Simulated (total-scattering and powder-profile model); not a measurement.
# Lines and peaks in the powder pattern of TiAu

TiAu, orthorhombic, space group Pmma (No. 51), with a = 4.615 Å, b = 2.955 Å and c = 4.948 Å (computed by DFT). The scan is simulated, not measured: kinematic lines for Cu Kα₁ and Kα₂ radiation, an instrument's peak width, crystallites of 25 nm, a background and counting noise; each point is the mean of 11 steps.

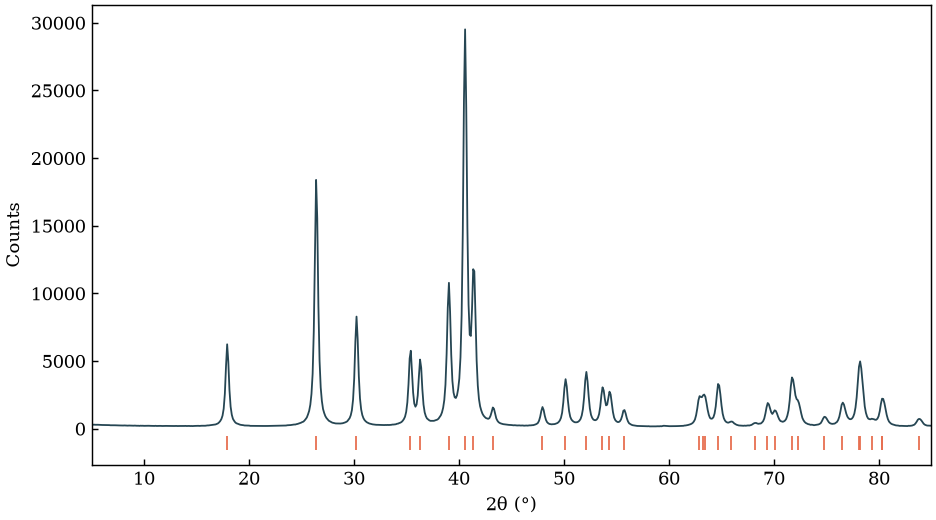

The ticks mark the lines that reach 0.4 % of the strongest. Of the 28 that reach 3 % of the strongest, 23 form maxima of their own and five merge with neighbours. The highest peak, at 40.57°, is (111) with d = 2.223 Å. Kα₂ sets a second peak of half the height beside each line, 0.24° higher for (104) at 80.3°, where a line is 0.47° wide, so that the two merge.
